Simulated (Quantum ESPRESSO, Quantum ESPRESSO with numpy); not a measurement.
# SiO2: Seebeck coefficient, 300 K against p-type doping, fitted and tested on a withheld row

System: SiO2, 3 Si and 6 O in the cell, space group P6_422. Cell as run: a = 5.083, b = 5.083, c = 5.562 Å, angles 90.0, 90.0, 120.0°, 9 atoms. From the study “SiO2: band edges, effective masses and transport”.

Method: DFT PBEsol, scalar-relativistic, plane waves, GBRV ultrasoft pseudopotentials (Quantum ESPRESSO 7.5). Settings shared by all rows: cutoff 45 Ry. Semilocal functionals usually give gaps that are too small, and light masses that are too light along with them.

Mean of the diagonal.

Results; the value marked ? is withheld:

```
p-type doping (cm⁻³)  Seebeck coefficient, 300 K (μV/K)
            1.000e17                                  ?
            1.000e18                              786.9
            3.000e18                              692.3
            1.000e19                              588.6
            3.000e19                              494.1
            1.000e20                              391.1
            3.000e20                              298.3
            1.000e21                              200.5
```

**Question.** Fit the rows given and predict the Seebeck coefficient, 300 K at p-type doping = 1.000e17 cm⁻³.

**Law.** For a non-degenerate semiconductor the Seebeck coefficient moves by (k/e) ln 10 = 198 μV/K for each decade of carriers, a straight line in log10 n. Only rows with |S| over 200 μV/K (a picked bound, near the onset of degeneracy) and past any maximum of |S| are used. In symbols, S = c0 + c1 log10 n, with Seebeck coefficient, 300 K in μV/K.

**Fit.** Least squares on 7 rows: the means are 19.4901 for log10 n and 493.114 for the value; the sums about the means are Sxx = 7.00091 and Sxy = -1372.47. So c1 = Sxy/Sxx = -196.042 and c0 = 493.114 − c1 × 19.4901 = 4314.

```
p-type doping (cm⁻³)  log10 n  computed     fit  computed − fit
            1.000e18       18     786.9  785.24            1.66
            3.000e18   18.477     692.3  691.73            0.57
            1.000e19       19     588.6  589.20           -0.60
            3.000e19   19.477     494.1  495.69           -1.59
            1.000e20       20     391.1  393.16           -2.06
            3.000e20   20.477     298.3  299.65           -1.35
            1.000e21       21     200.5  197.12            3.38
```

The slope is -196 μV/K a decade, 99 % of the non-degenerate 198.

**Prediction.** At p-type doping = 1.000e17 cm⁻³, log10 n = 17, so the law predicts 981.29 μV/K. The computed value is 985.3 μV/K, 4.01 above the prediction (0.4 % of it). The row lies beyond the fitted rows, so this is an extrapolation. The miss is 2.2 times the rms residual of the fit, 1.83.

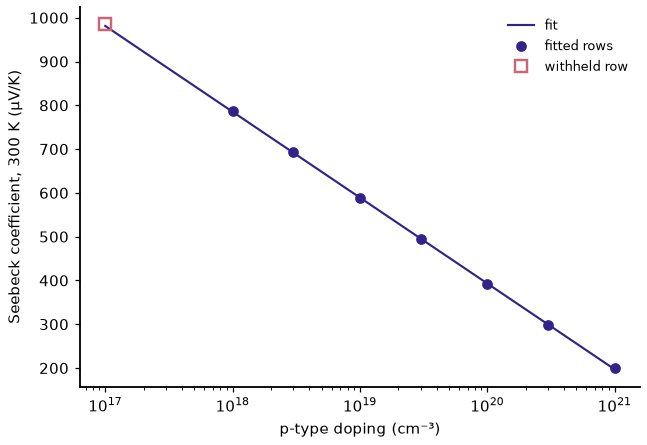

The rows, the fitted law and the withheld row.

Wall times in the study that this comes from, which may hold more runs than are used here (Quantum ESPRESSO's pw.x, PBEsol, SiO2, 9 atoms, cutoff 45 Ry), all on 4 MPI ranks of Arm Neoverse V1, shared host:

| run | k-mesh | dense mesh | runs | wall time |
| --- | --- | --- | --- | --- |
| SCF | 6×6×4 | – | 2 | 23 to 31 s each |
| cell relaxation | 6×6×4 | – | 1 | 2.9 min |
| states at fixed density | 12×12×8 | 12×12×8 | 1 | 79 s |
| bands at fixed density | – | – | 4 | 14 s to 1.8 min each |

Each time is that of one step. Some steps read the files of earlier runs, which need not all be listed here.

[Launcher and loader lines and one remark on files are left out of these logs.]

[Logs are printed without paths, hosts, clocks, repeated set-up lines and the standing remarks that a program may print on its own settings, such as how far it seeks lower states.]

[Hosts, paths, dates, database ids (printed as entryN), source tags and the programs' standing remarks are cut or masked in the printed files.]
